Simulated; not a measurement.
**Run report: NiH2S2, single-point calculation**

NiH2S2 (Ni(SH)2), multiplicity 3, computed with UKS BLYP/6-31G.

The geometry comes from this level: PBE0-D4/def2-TZVP.

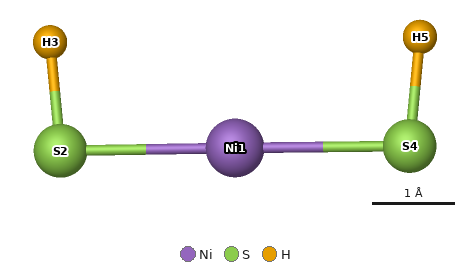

The input geometry (ball-and-stick view, seen on its broad side; atoms are numbered from 1 in the order of the input). Sticks mark near contacts.

**The input**
```yaml
crystal:
  periodic: [false, false, false]
  atoms:
    - {symbol: Ni, position_ang: [0.235333, -0.477302, -0.009729]}
    - {symbol: S, position_ang: [0.573062, -0.357974, 2.103470]}
    - {symbol: H, position_ang: [0.001698, 0.851133, 2.254743]}
    - {symbol: S, position_ang: [-0.109989, -0.610435, -2.120833]}
    - {symbol: H, position_ang: [-0.700093, 0.594568, -2.227651]}
basis:
  gaussian: {orbitals: 6-31G}
magnetization: {spin_polarized: true, initial_magnetization: 2}
hamiltonian: {xc: {name: BLYP}}
scf: {lower_state_search: off}
```

Hardware: 4 threads of Arm Neoverse V2, 23 GiB of memory available, shared host.

Launch command:
```bash
dft run in.yaml --threads 4 --pin off --events-out ev --progress --plain --max-ram 3916MiB
```

**Output**
```
Functional definition: BLYP
  name "BLYP"
  cite "Becke, Phys. Rev. A 38, 3098 (1988) doi:10.1103/PhysRevA.38.3098"
  cite "Lee, Yang & Parr, Phys. Rev. B 37, 785 (1988) doi:10.1103/PhysRevB.37.785"
  parameter beta = 0.0042
  parameter a = 0.04918
  parameter b = 0.132
  parameter c = 0.2533
  parameter d = 0.349
  exchange = b88_x(beta = beta)
  correlation = lyp_c(a = a, b = b, c = c, d = d)
these checks for a lower state are left out or cut short: stability, starts, cluster_reference, orbital_swaps, neighbouring_geometries, increment
624 factors; integrals over basis functions are off by at most 2.7e-4 eV
mean field evaluation 1: about -62737.5675 eV, gradient 2.6e1 eV
mean field evaluation 2: about -62563.9914 eV, gradient 2.2e2 eV
mean field evaluation 4: about -62737.5202 eV, gradient 3.3e1 eV
mean field evaluation 8: about -62741.0876 eV, gradient 1.8e-1 eV
mean field evaluation 16: about -62741.0764 eV, gradient 2.9e-3 eV
mean field -62741.07645183 eV, -2305.6920321758 hartree, gradient 3.2e-6 eV, S^2 2.003972; 0 other end points of the search recorded, 0 dependent functions left out
reference -62741.07677238 eV, -2305.6920439555 hartree; 32, 30 occupied and 27, 29 virtual orbitals, 624 factors
Total energy: -62741.07677238 eV, -2305.6920439555 hartree
Checks for a lower state left out: stability, starts, cluster_reference, orbital_swaps, neighbouring_geometries, increment
```

**Results in brief**

```tsv
quantity	value
outcome	converged
total energy	−62741.0768 eV
⟨S²⟩	2.004
wall time	0.85 s (CPU time 2.9 s)
peak memory	0.31 GiB
```
